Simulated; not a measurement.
# How the atoms of CsCaH₃ vibrate

CsCaH₃ (space group Pm3̄m, No. 221). Drawn is one of the zone-centre modes. The arrows give direction and relative size of each atom's displacement. Modes computed with LDA by linear response (a plane-wave cutoff of 844 eV and 6 × 6 × 6 k-points), at the computed lattice constants.

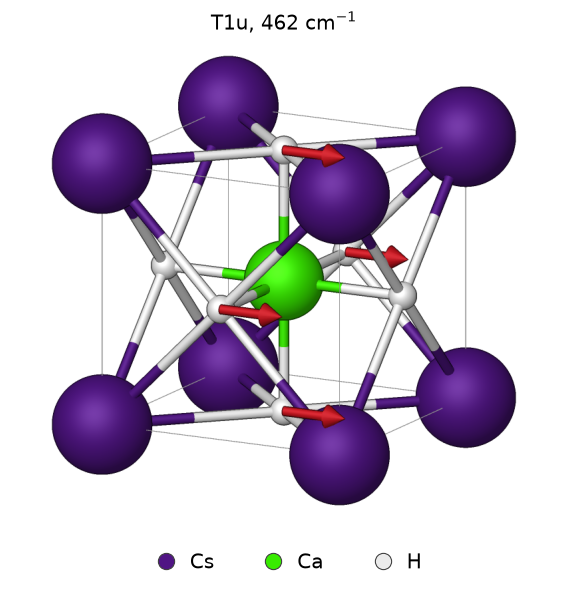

The T1u mode at 462 cm⁻¹ is threefold, so the motion can also point elsewhere; in it H has 98 % of the kinetic energy. It absorbs infrared light. For polar vibrations these are the transverse frequencies; the longitudinal partner, which the crystal's own electric field lifts, lies higher.

Whether CsCaH₃ takes this structure at room conditions isn't tested here.

Measured cost: 1.7 min on 4 threads of Arm Neoverse V2, shared host (DFPT phonons and Raman tensors, LDA, CsCaH3, 5 atoms, k-mesh 6×6×6, cutoff 843.6 eV).
